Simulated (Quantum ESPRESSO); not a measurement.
# Atoms in MnSe

MnSe, cubic, space group F4̄3m (No. 216), a = 5.863 Å. This is the relaxed structure, by vdW-DF in Quantum ESPRESSO.

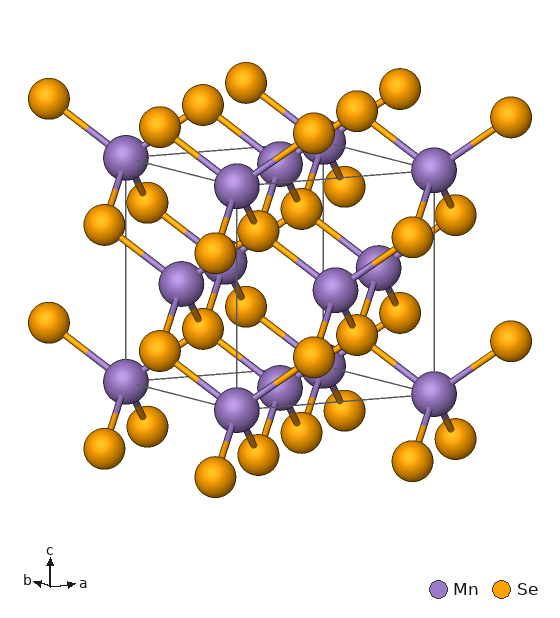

The frame is the conventional cell. Atoms beyond the cell are drawn where they complete the neighbours of those inside.

## Questions

1. How many Se atoms surround each Mn, and how are they arranged?
2. And seen from Se: to which atoms is it bound?
3. Which formula do these two numbers give?

## Answers

1. Four Se, at the corners of a regular tetrahedron, 2.54 Å away.
2. To four Mn.
3. Each Mn has 4 bonds to Se and each Se has 4 to Mn, so there is 4/4 = 1 Se for each Mn: MnSe.

Measured cost: 4.7 min on 8 MPI ranks of Intel Xeon at 2.50GHz (Skylake/Cascade Lake), shared host (Quantum ESPRESSO's pw.x, cell relaxation, vdW-DF-cx, spin-polarised, MnSe, 2 atoms, k-mesh 10×10×10, cutoff 612.3 eV).

[This study's Quantum ESPRESSO runs used version 7.5.]
